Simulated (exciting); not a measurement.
# The O K absorption edge of Mg₃ZnO₄, electron and core hole interacting

Mg₃ZnO₄ (space group P4/mmm, No. 123), with a = 3.026 Å and c = 8.553 Å. The absorbing O atom has six Mg at 2.14 Å as nearest neighbours. The all-electron program exciting solved the Bethe–Salpeter equation for the O K edge on LDA bands, with 28 empty bands on 4 × 4 × 2 k-points and a Lorentzian half width of 0.45 eV. The curves differ in how much of the interaction between the excited electron and the core hole they keep.

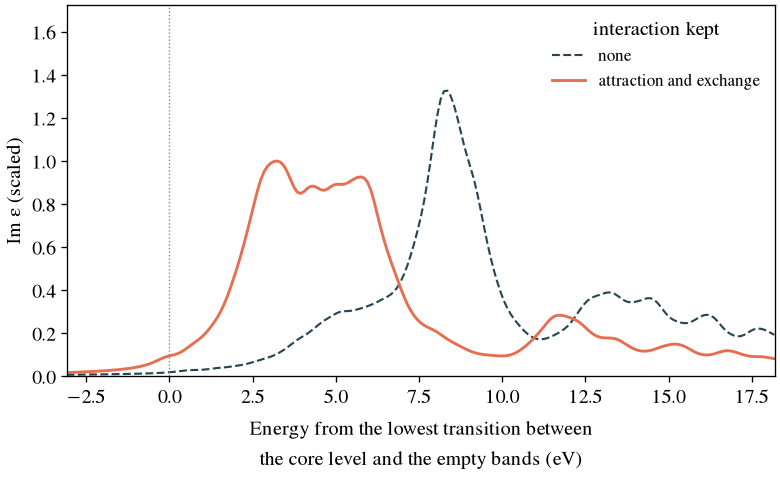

In the range drawn the curve without any interaction is highest at 8.3 eV, the one with the full interaction at 3.2 eV. Of the absorption drawn, the part below 3 eV rises from 3 to 20 %: the attraction between the electron and the hole moves weight down. The first bright line lies within 0.1 eV of the plot's zero. On 32 k-points such energies aren't converged. Leaving out the exchange part of the interaction changes the curve by at most 8 % of its height. Fine structure above the first lines is partly a ripple of the mesh. The crystal has three inequivalent O sites; this is one of them. The run says nothing on whether this crystal structure is the stable one.

Unless a measurement is named, the values are calculated.

Run times and hardware (exciting, LDA, LAPW, Mg3ZnO4, 8 atoms), on shared hosts:

| run | k-mesh | empty bands | hardware | wall time |
| --- | --- | --- | --- | --- |
| SCF | 5×5×2 | – | 4 MPI ranks of Arm Neoverse V1 | 74 s |
| core-level BSE, from stored matrix elements | 4×4×2 | 28 | 4 MPI ranks of Arm Neoverse V1 | 5.5 min |
| independent-particle core spectrum, from stored matrix elements | 4×4×2 | 28 | 4 threads of Arm Neoverse V1 | 1.5 s |
| core-level BSE without exchange, from stored matrix elements | 4×4×2 | 28 | 4 threads of Arm Neoverse V1 | 4.5 s |

Each time is that of one step. Some steps read the files of earlier runs, which need not all be listed here.
